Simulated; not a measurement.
## Bands, cutoff and cost in G0W0 for P (layers cut from the bulk crystal)

Wanted: a G0W0 gap for P (layers cut from the bulk crystal) that is converged in bands and cutoff, or an estimate of the limit.

Main program and level: unnamed code; G0W0 on PBE, plane waves, PAW.

## 1. Set-up

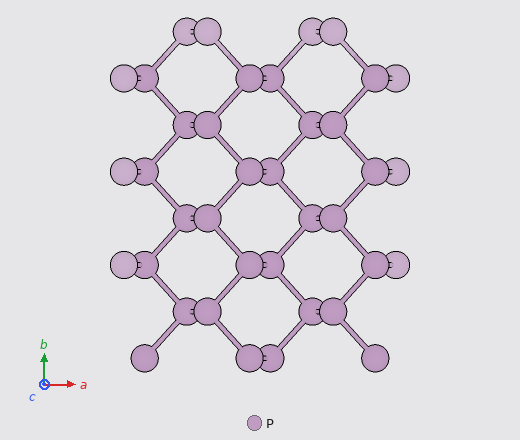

The starting structure, seen from above (phosphorus pink). 2×3×1 cells are drawn. Some periodic images of atoms are drawn too.

The cell holds 4 atoms: 4 P. Cell: a = 4.440 Å, b = 3.297 Å, c = 27.400 Å, α = 90.0°, β = 90.0°, γ = 90.0°. It derives from P. Vacuum lies along c.

The structure was relaxed with PBE-D3(BJ). The runs that relaxed it are not among those shown. The default PAW set here is soft_1. Its files were made with PBE. The Coulomb interaction is cut off across the vacuum.

## 2. 107 empty bands, screening to 24 eV

Now the one-shot GW correction: screening in the RPA, then the self-energy of the levels asked for.

File input.yaml:

```yaml
crystal:
  lattice:
    - [4.4396593299, 0.0, 0.0]
    - [0.0, 3.2973472277, 0.0]
    - [0.0, 0.0, 27.4]
  atoms:
    - { symbol: P, position: [0.4175149717, 0.3983795, 0.4612761587] }
    - { symbol: P, position: [0.0824850283, 0.8983795, 0.4612761587] }
    - { symbol: P, position: [0.9175149717, 0.8983795, 0.5387238413] }
    - { symbol: P, position: [0.5824850283, 0.3983795, 0.5387238413] }
  periodic: [true, true, false]
kpoints:
  mp_grid: { grid: [6, 8, 1] }
hamiltonian:
  xc: pbe
  pseudopotentials: { kind: paw, paw: { folder: "./paw" } }
scf:
  occupations: { method: fixed }
gw:
  n_empty_bands: 107
  ecut_chi: 24.0
  qp_bands: [v2, c2]
  qp_kpoints: band_edges
  screening: { model: contour_deformation }
```

Launch:

```bash
> dft run input.yaml --threads 3 --pin off --max-ram 92160MiB --backend cuda --events-out ev --progress --plain --runs-dir out --devices 1 --max-vram 13GiB
```

Numbers of over 12 decimals in the logs are rounded to 6 here.

The program printed:

```text
GPUs: using 1 of 1 available (devices: 1).
Engine: dft, x86_64-unknown-linux-gnu
Pseudopotentials: kind: paw
Pseudopotential: P, paw, valence charge 5, recommended cutoff 420 eV (normal), <dir>
Functional definition: PBE
  parameter kappa = 0.804
  parameter beta = 0.066725
  exchange = pbe_x(kappa = kappa, mu = beta*pi^2/3)
  correlation = pbe_c(beta = beta)
device memory: the entry about to start is reckoned to put 1.5 GiB on a device that reports 70.1 GiB free (of which the cap on the GPU budget leaves the run 13.0 GiB)
GPU FFT provider: cuFFT
GPU libraries: cuBLAS 13.8.2, cuFFT 12.4.0, cuSOLVER 12.3.4
Crystal: 4 atoms, lattice volume = 401.111 Å³
Basis set: ecut = 420 eV, 7891 PW (Γ)
Bands: 14, of which v1, the nominal top of the filled ones, is band 10 counted from 1 (9 counted from 0)
Symmetry: 8 space group operations
Space group: Pmna (ITA 53), of the structure as read, at distance tolerance 7.4e-5 Å
k-points: 20 of 48
Non-local potential: P, projectors of the file, l = 0: 2, l = 1: 2, l = 2: 1
PAW form: soft (Blöchl's): semilocal exchange-correlation on the pseudo side does not see the compensation charge
PAW one-centre angular grid: P, 110 points (default); XC on 64 Gauss nodes
Initial density: superposition of atomic densities (neutral atoms: chi_scale 0, normalization atom)
Initial wavefunctions: pseudopotential atomic-orbital guess
GPU buffer pool allocated for 138240 grid points (all kernels)
GPU transforms: local potential and band sums: pruned to the plane-wave sphere, on 30×24×192
Functional: x = pbe(κ = 0.804, μ = 0.219515), c = pbe(β = 0.066725)
SCF iter   1: F=—  HF=-3022.838823 eV  |F-HF|=—  |Δ(HF+E_count)|=         —  Δρ=1.74e-2  dr2=8.94e-1  ethr=3.10e-3  ⟨swp⟩=8.0  Hψ=2243  notcnv=0  defer=39
preconditioner: auto → Resta (q_TF=auto, 1.655 Å⁻¹)  ε∞=1.9  [insulator: Δε(μ)=0.891 eV  Ē_g=8.934 eV  n_scr=28 (ndim 8)  ℏωp=8.3 eV  f_vac=0.742  ε∞_Penn≈1.9  vacuum switching on, ρ_ref=5.8e-3 e/Å³]
SCF iter   2: F=—  HF=-3022.663699 eV  |F-HF|=—  |Δ(HF+E_count)|=   1.75e-1  Δρ=9.00e-3  dr2=2.31e-1  ethr=3.10e-3  ⟨swp⟩=1.4  Hψ=451  notcnv=0  defer=38
SCF iter   3: F=—  HF=-3022.629564 eV  |F-HF|=—  |Δ(HF+E_count)|=   3.41e-2  Δρ=1.03e-3  dr2=5.43e-3  ethr=1.16e-3  ⟨swp⟩=3.2  Hψ=607  notcnv=0  defer=39
SCF iter   4: F=—  HF=-3022.628008 eV  |F-HF|=—  |Δ(HF+E_count)|=   1.56e-3  Δρ=4.98e-4  dr2=1.72e-3  ethr=2.72e-5  ⟨swp⟩=3.8  Hψ=761  notcnv=0  defer=40
SCF iter   5: F=—  HF=-3022.627361 eV  |F-HF|=—  |Δ(HF+E_count)|=   6.47e-4  Δρ=1.82e-4  dr2=2.36e-4  ethr=8.58e-6  ⟨swp⟩=3.1  Hψ=537  notcnv=0  defer=40
SCF iter   6: F=—  HF=-3022.627271 eV  |F-HF|=—  |Δ(HF+E_count)|=   9.02e-5  Δρ=1.77e-5  dr2=2.76e-6  ethr=1.18e-6  ⟨swp⟩=3.5  Hψ=662  notcnv=0  defer=40
SCF iter   7: F=—  HF=-3022.627271 eV  |F-HF|=—  |Δ(HF+E_count)|=   4.35e-8  Δρ=5.70e-6  dr2=3.12e-7  ethr=1.38e-8  ⟨swp⟩=3.6  Hψ=716  notcnv=0  defer=40
SCF iter   8: F=-3022.627271 eV  HF=-3022.627271 eV  |F-HF|=1.41e-8  |Δ(HF+E_count)|=   6.23e-8  Δρ=1.86e-6  dr2=2.30e-8  ethr=5.00e-10  ⟨swp⟩=12.7  Hψ=1943  notcnv=0
SCF 1 converged in 8 iterations: F = -3022.627271 eV  dr2 = 2.30e-8
  greatest PAW one-centre occupation: 0.807 electrons in one spin orbital (limit 2), on the P atom at site 1 (counted from 0), in its partial waves of l = 0
device memory: the entry about to start is reckoned to put 1.5 GiB (of the 1.6 GiB reckoned in all, the device holds 0.2 GiB already) on a device that reports 69.4 GiB free (of which the cap on the GPU budget leaves the run 12.8 GiB)
NSCF: frozen V_eff on 20 k-points, pencils in batches of 32, up to order 56
the band table was solved once the SCF had ended and its energy, with any forces and stress, was formed, with the checks that follow a solve (2860 applications of the Hamiltonian). They found nothing against the state; the energy, forces and stress were not computed again (output.eigenvalues in the input reference)
device memory: the entry about to start is reckoned to put 4.3 GiB on a device that reports 69.5 GiB free (of which the cap on the GPU budget leaves the run 13.0 GiB)
NSCF: frozen V_eff on 20 k-points
G₀W₀ screening: q 1/20
[... further progress lines ...]
SCF converged after 8 iterations
Free energy (F): -3022.627271 eV
Harris-Foulkes:  -3022.627271 eV  (|F-HF|=1.41e-8)
Internal energy: -3022.627271 eV  (E = F + TS)
E sigma→0 (E₀):  -3022.627271 eV
Fermi energy:    -4.918499 eV
--- Per-component energies (eV) ---
  E_band       = -222.588896
  E_kinetic    = 273.340639
  E_local      = -13750.929041  (includes V_loc(G=0)·N_el)
  E_nonlocal   = 130.248115
  E_hartree    = 6698.895951
  E_xc         = -290.292669
  E_vxc        = -242.255380  (∫ρ·V_xc dr)
  E_paw        = -2232.616079  (= ΣΔE_a)
  E_vpaw       = -30.778009  (= ΣTr[D̂ρ^β])
  E_aug_tail   = -0.000001  (compensation charges beyond the density's cutoff)
  E_ewald      = 6148.725814
  E_smearing   = -0.000000  (= −TS)
  E_closure    = 0.000000  (closes the sum)
  Σ components = -3022.627271   (vs F -3022.627271, Δ=0.00e0)
--- Band table (eV; the first three rows and the last of 20) ---
  k-point 0: bands = [... 6 lower, -8.3995, -6.7887, -6.7004, -4.9185, -4.1812, -3.3744, -2.2251, -1.4837]
  k-point 1: bands = [... 6 lower, -9.2619, -7.5166, -6.7007, -4.9762, -4.0019, -2.4108, -1.9647, -1.0124]
  k-point 2: bands = [... 6 lower, -8.9713, -7.8883, -6.6104, -5.3911, -3.6761, -3.4786, -1.6639, -1.3134]
  k-point 19: bands = [... 6 lower, -9.7806, -9.7806, -6.2208, -6.2208, -2.5187, -2.5187, -0.6777, -0.6777]
--- G₀W₀: contour deformation, 6 samples at zero and on the imaginary axis and 1 off it, 48 q-points, 107 empty bands' worth ---
  eigenvalues of the whole cell's RPA ε∞ on this k-mesh (on a slab, of 1 + 4πα/V) = 1.1601, 3.2950, 6.3555; static W/v taken at q = 0 is 0.440777
  bands read: the sum over 117 bands ends inside a degenerate multiplet in 8 slots, whose members it reads at an even weight; the widest, k=4: bands 117 to 118 (counted from 1) at 1/2 each
  gw.qp_kpoints: band_edges: 13 of 20 stored k-points solved, in 2 passes; an edge of the gap read off the rows below is read off those points alone
    valence top: of the k-points left out ik 11 came nearest to being solved in a further pass, in band 10 (counted from 1, as in the quasiparticle table): it holds the edge there only if its correction is more favourable than any solved in that band by at least 0.646 eV; those differ by 0.181 eV
    conduction bottom: of the k-points left out ik 7 came nearest to being solved in a further pass, in band 11 (counted from 1, as in the quasiparticle table): it holds the edge there only if its correction is more favourable than any solved in that band by at least 0.856 eV; those differ by 0.698 eV
  `?` marks the rows in doubt; gw_qp.tsv's column doubts and the gw_qp event give each row's grounds
    ik  band        ε_KS         Σx   Σc(E_QP)       V_xc       Z   E_QP_lin       E_QP  E_QP is
     0     9     -6.7004   -16.9133     2.0783   -15.0172  0.7006    -6.5208    -6.5182  root
     0    10     -4.9185   -15.1075     1.4925   -13.7547  0.7030    -4.7803    -4.7788  root
     0    11     -4.1812    -7.7239    -2.7218   -11.2880  0.7123    -3.4308    -3.3389  root
     0    12     -3.3744    -7.9057    -3.5512   -12.3604  0.7115    -2.3995    -2.4709  root ?
     1     9     -6.7007   -14.8485     2.3083   -12.4396  0.6709    -6.8024    -6.8014  root
     1    10     -4.9762   -15.4868     1.5977   -14.0320  0.7017    -4.8349    -4.8333  root
     1    11     -4.0019    -7.6783    -3.0170   -11.3498  0.7113    -3.2323    -3.3475  root ?
     1    12     -2.4108    -8.6782    -3.4658   -13.4397  0.6904    -1.3336    -1.1151  root ?
     2     9     -6.6104   -15.2853     2.3038   -12.9266  0.6787    -6.6657    -6.6654  root
     2    10     -5.3911   -15.6273     1.7616   -13.9792  0.6968    -5.2787    -5.2777  root
     2    11     -3.6761    -8.1720    -3.3120   -12.2966  0.7099    -2.7825    -2.8635  root ?
     2    12     -3.4786    -7.6076    -3.2963   -11.5828  0.7068    -2.6539    -2.7998  root ?
     3     9     -6.9353   -15.3692     2.2720   -13.0682  0.6719    -6.9644    -6.9643  root
     3    10     -6.1937   -15.4650     2.0098   -13.4933  0.6836    -6.1557    -6.1555  root
     3    11     -3.8494    -7.9142    -3.1211   -11.6972  0.7124    -3.0617    -3.1875  root ?
     3    12     -3.1608    -7.2430    -3.6575   -11.5928  0.7083    -2.2933    -2.4686  root ?
     4     9     -6.9476   -15.2423     2.2443   -12.9704  0.6663    -6.9753    -6.9752  root
     4    10     -6.9476   -15.2423     2.2443   -12.9704  0.6663    -6.9753    -6.9752  root
     4    11     -3.6360    -7.9576    -3.4206   -12.1669  0.7094    -2.7623    -2.8473  root ?
     4    12     -3.6360    -7.9576    -3.4206   -12.1669  0.7094    -2.7623    -2.8473  root ?
     5     9     -6.0637   -15.3119     2.0041   -13.3068  0.6861    -6.0648    -6.0648  root
     5    10     -5.7931   -14.7326     1.6275   -13.1734  0.6880    -5.7252    -5.7248  root
     5    11     -3.4351    -7.8421    -2.9360   -11.4192  0.7057    -2.6884    -2.7940  root ?
     5    12     -3.2424    -7.7021    -3.6039   -12.2407  0.7106    -2.2548    -2.3077  root ?
     6     9     -6.1063   -15.4782     2.0727   -13.4167  0.6876    -6.0951    -6.0951  root
     6    10     -5.7490   -14.9984     1.6827   -13.3917  0.6888    -5.6736    -5.6730  root
     6    11     -3.3500    -7.7832    -3.0446   -11.4814  0.7043    -2.5788    -2.6964  root ?
     6    12     -2.4803    -8.4892    -3.3793   -13.1349  0.6946    -1.4439    -1.2139  root ?
     8     9     -6.9378   -15.2504     2.3604   -12.8276  0.6696    -7.0004    -7.0001  root
     8    10     -6.0996   -15.4149     1.9788   -13.4764  0.6852    -6.0595    -6.0593  root
     8    11     -3.4340    -8.1883    -3.4120   -12.2947  0.7086    -2.5615    -2.7397  root ?
     8    12     -2.9507    -8.1593    -3.5026   -12.3613  0.6977    -2.0559    -2.2512  root ?
     9     9     -6.4741   -15.5550     2.2288   -13.3152  0.6803    -6.4851    -6.4851  root
     9    10     -6.4741   -15.5550     2.2288   -13.3152  0.6803    -6.4851    -6.4851  root
     9    11     -3.6524    -7.6323    -3.4488   -11.7663  0.7115    -2.8062    -2.9672  root ?
     9    12     -3.6524    -7.6323    -3.4488   -11.7663  0.7115    -2.8062    -2.9672  root ?
    10     9     -6.9317   -15.3322     2.3713   -12.9341  0.6546    -6.9587    -6.9586  root
    10    10     -5.1943   -15.8167     1.7377   -14.2328  0.7040    -5.0423    -5.0405  root
    10    11     -3.0227    -9.3733    -3.2875   -13.9996  0.7099    -1.9195    -1.6839  root ?
    10    12     -3.0024    -7.9861    -3.5199   -12.3957  0.7065    -2.0339    -2.1127  root ?
    13     9     -6.8309   -15.1437     2.3714   -12.6980  0.6689    -6.9056    -6.9052  root
    13    10     -6.0306   -15.5399     2.1165   -13.4418  0.6874    -6.0122    -6.0122  root
    13    11     -3.0670    -7.9318    -3.5772   -12.2104  0.7048    -2.1685    -2.3655  root ?
    13    12     -2.2940    -7.4079    -3.6769   -11.9411  0.6928    -1.3570    -1.4377  root ?
    16     9     -5.8260   -15.9415     1.9450   -14.1189  0.6961    -5.7050    -5.7036  root
    16    10     -5.8260   -15.9415     1.9450   -14.1189  0.6961    -5.7050    -5.7036  root
    16    11     -2.2045    -8.7565    -3.5225   -13.6153  0.6932    -1.0954    -0.8683  root ?
    16    12     -2.2045    -8.7565    -3.5225   -13.6153  0.6932    -1.0954    -0.8683  root ?
    19     9     -6.2208   -15.4932     2.2261   -13.2444  0.6823    -6.2435    -6.2435  root
    19    10     -6.2208   -15.4932     2.2261   -13.2444  0.6823    -6.2435    -6.2435  root
    19    11     -2.5187    -7.4330    -3.5886   -11.8557  0.7001    -1.5948    -1.6847  root ?
    19    12     -2.5187    -7.4330    -3.5886   -11.8557  0.7001    -1.5948    -1.6847  root ?
```

Wall time 30 s (1 × NVIDIA H100 80GB HBM3 (shared by 6 runs) with 3 threads of AMD EPYC 7R13 (Zen 3), shared host); peak memory 1.5 GiB; 18 s of CPU time.

In the SCF lines HF is the Harris–Foulkes energy and dr2 the Hartree energy of the density residual, in eV; the loop may stop once dr2 is under the threshold and the program's other checks hold. Hψ counts applications of the Hamiltonian.

Numbers from this step:

- bands summed: 117
- plane waves in the screening matrix: 117
- q-points in the mesh: 48
- G0W0 gap on the mesh: 1.431 eV
- k of the valence top: 0, 0, 0
- k of the conduction bottom: 0, 0.125, 0
- starting gap on the mesh: 0.7373 eV
- Z at the valence top: 0.7030
- Z at the conduction bottom: 0.7113
- least direct G0W0 gap on the computed points: 1.440 eV

The gap on the mesh goes from 0.74 eV to 1.43 eV, a correction of +0.69 eV, though a band edge has moved to another state. The program marks an edge row as in doubt.

## 3. 302 empty bands, screening to 48 eV

Another rung: the empty bands reach about as high as the screening cutoff, so the two stay in balance.

Changes to input.yaml since step 2:

```diff
@@ -19,4 +19,4 @@
 gw:
-  n_empty_bands: 107
-  ecut_chi: 24.0
+  n_empty_bands: 302
+  ecut_chi: 48.0
   qp_bands: [v2, c2]
```

The program printed:

```text
GPUs: using 1 of 1 available (devices: 1).
[...]
GPU FFT provider: cuFFT
GPU libraries: cuBLAS 13.8.2, cuFFT 12.4.0, cuSOLVER 12.3.4
Crystal: 4 atoms, lattice volume = 401.111 Å³
Basis set: ecut = 420 eV, 7891 PW (Γ)
Bands: 14, of which v1, the nominal top of the filled ones, is band 10 counted from 1 (9 counted from 0)
Symmetry: 8 space group operations
[...]
k-points: 20 of 48
[...]
GPU buffer pool allocated for 138240 grid points (all kernels)
[...]
SCF iter   1: F=—  HF=-3022.838823 eV  |F-HF|=—  |Δ(HF+E_count)|=         —  Δρ=1.74e-2  dr2=8.94e-1  ethr=3.10e-3  ⟨swp⟩=8.0  Hψ=2243  notcnv=0  defer=39
[...]
SCF iter   8: F=-3022.627271 eV  HF=-3022.627271 eV  |F-HF|=1.41e-8  |Δ(HF+E_count)|=   6.23e-8  Δρ=1.86e-6  dr2=2.30e-8  ethr=5.00e-10  ⟨swp⟩=12.7  Hψ=1943  notcnv=0
SCF 1 converged in 8 iterations: F = -3022.627271 eV  dr2 = 2.30e-8
[...]
NSCF: frozen V_eff on 20 k-points, pencils in batches of 32, up to order 56
[...]
NSCF: frozen V_eff on 20 k-points
G₀W₀ screening: q 1/20
[... further progress lines ...]
SCF converged after 8 iterations
Free energy (F): -3022.627271 eV
[...]
Internal energy: -3022.627271 eV  (E = F + TS)
E sigma→0 (E₀):  -3022.627271 eV
Fermi energy:    -4.918499 eV
[...]
--- Band table (eV; the first three rows and the last of 20) ---
  k-point 0: bands = [... 6 lower, -8.3995, -6.7887, -6.7004, -4.9185, -4.1812, -3.3744, -2.2251, -1.4837]
  k-point 1: bands = [... 6 lower, -9.2619, -7.5166, -6.7007, -4.9762, -4.0019, -2.4108, -1.9647, -1.0124]
  k-point 2: bands = [... 6 lower, -8.9713, -7.8883, -6.6104, -5.3911, -3.6761, -3.4786, -1.6639, -1.3134]
  k-point 19: bands = [... 6 lower, -9.7806, -9.7806, -6.2208, -6.2208, -2.5187, -2.5187, -0.6777, -0.6777]
[...]
0     9     -6.7004   -16.9133     1.7852   -15.0172  0.6906    -6.8124    -6.8114  root
     0    10     -4.9185   -15.1075     1.1852   -13.7547  0.6921    -5.0886    -5.0861  root
     0    11     -4.1812    -7.7239    -3.0695   -11.2880  0.7050    -3.6492    -3.6866  root
     0    12     -3.3744    -7.9057    -3.8517   -12.3604  0.7036    -2.6974    -2.7714  root
     1     9     -6.7007   -14.8485     2.0733   -12.4396  0.6647    -7.0522    -7.0363  root
     1    10     -4.9762   -15.4868     1.2930   -14.0320  0.6903    -5.1402    -5.1379  root
     1    11     -4.0019    -7.6783    -3.1644   -11.3498  0.7039    -3.4555    -3.4948  root
     1    12     -2.4108    -8.6782    -4.1172   -13.4397  0.6809    -1.6660    -1.7665  root ?
     2     9     -6.6104   -15.2853     2.0525   -12.9266  0.6701    -6.9285    -6.9167  root
[...]
10    11     -3.0227    -9.3733    -3.9516   -13.9996  0.7008    -2.2216    -2.3480  root ?
[...]
16    11     -2.2045    -8.7565    -4.1938   -13.6153  0.6830    -1.4247    -1.5395  root ?
    16    12     -2.2045    -8.7565    -4.1938   -13.6153  0.6830    -1.4247    -1.5395  root ?
    19     9     -6.2208   -15.4932     1.9658   -13.2444  0.6729    -6.5130    -6.5039  root
    19    10     -6.2208   -15.4932     1.9658   -13.2444  0.6729    -6.5130    -6.5039  root
    19    11     -2.5187    -7.4330    -3.8449   -11.8557  0.6923    -1.8767    -1.9409  root
    19    12     -2.5187    -7.4330    -3.8449   -11.8557  0.6923    -1.8767    -1.9409  root
```

Run time: 36 s. Hardware: 1 × NVIDIA H100 80GB HBM3 (shared by 6 runs) with 3 threads; peak memory 2.2 GiB.

This step gave:

```yaml
bands_summed: 312
plane_waves_in_the_screening_matrix: 309
q_points_in_the_mesh: 48
g0w0_gap_on_the_mesh: 1.400 eV
k_of_the_valence_top: 0, 0, 0
k_of_the_conduction_bottom: 0, 0, 0
starting_gap_on_the_mesh: 0.7373 eV
z_at_the_valence_top: 0.6921
z_at_the_conduction_bottom: 0.7050
least_direct_g0w0_gap_on_the_computed_points: 1.400 eV
```

Against the run with 6×8×1 mesh, 107 empty bands, screening to 24 eV, the gap moves by −0.03 eV.

## 4. 651 empty bands, screening to 80 eV

Changes to input.yaml since step 3:

```diff
@@ -18,5 +18,6 @@
   occupations: { method: fixed }
+  convergence: { dr2_threshold: 1.0e-10 }
 gw:
-  n_empty_bands: 302
-  ecut_chi: 48.0
+  n_empty_bands: 651
+  ecut_chi: 80.0
   qp_bands: [v2, c2]
```

The program printed:

```text
GPUs: using 1 of 1 available (devices: 1).
[...]
GPU FFT provider: cuFFT
GPU libraries: cuBLAS 13.8.2, cuFFT 12.4.0, cuSOLVER 12.3.4
Crystal: 4 atoms, lattice volume = 401.111 Å³
Basis set: ecut = 420 eV, 7891 PW (Γ)
Bands: 14, of which v1, the nominal top of the filled ones, is band 10 counted from 1 (9 counted from 0)
Symmetry: 8 space group operations
[...]
k-points: 20 of 48
[...]
1    12     -2.4106    -8.6782    -4.2616   -13.4397  0.6772    -1.8696    -1.9106  root
[...]
19     9     -6.2207   -15.4932     1.7666   -13.2443  0.6682    -6.7388    -6.7030  root
    19    10     -6.2207   -15.4932     1.7666   -13.2443  0.6682    -6.7388    -6.7030  root
    19    11     -2.5186    -7.4329    -3.9814   -11.8556  0.6893    -2.0491    -2.0773  root
    19    12     -2.5186    -7.4329    -3.9814   -11.8556  0.6893    -2.0491    -2.0773  root
[key lines of the parts left out:]
SCF converged after 10 iterations
Free energy (F): -3022.627271 eV
Fermi energy:    -4.918342 eV
```

The job ended after 83 s (1 × NVIDIA H100 80GB HBM3 (shared by 6 runs) with 3 threads; peak memory 4.1 GiB).

This step gave:

```yaml
bands_summed: 661
plane_waves_in_the_screening_matrix: 653
g0w0_gap_on_the_mesh: 1.513 eV
k_of_the_valence_top: 0, 0, 0
k_of_the_conduction_bottom: 0, 0, 0
starting_gap_on_the_mesh: 0.7373 eV
least_direct_g0w0_gap_on_the_computed_points: 1.513 eV
```

Against the run with 6×8×1 mesh, 302 empty bands, screening to 48 eV, the gap moves by +0.11 eV.

(Continued in part 2 of 2.)

[Paths, hosts, dates, memory and timing lines, banners, echoed tables and standing remarks are left out of the program output.]

[Logs are printed without paths, hosts, clocks, repeated set-up lines and the standing remarks that a program may print on its own settings, such as how far it seeks lower states.]

[Runs of the session that timed out or met a known fault of the program may be left out.]

[Cells called generated may have been cut or substituted from an entry of the Crystallography Open Database or the Materials Project.]

[Hosts, paths, dates, database ids (printed as entryN), source tags and the programs' standing remarks are cut or masked in the printed files.]
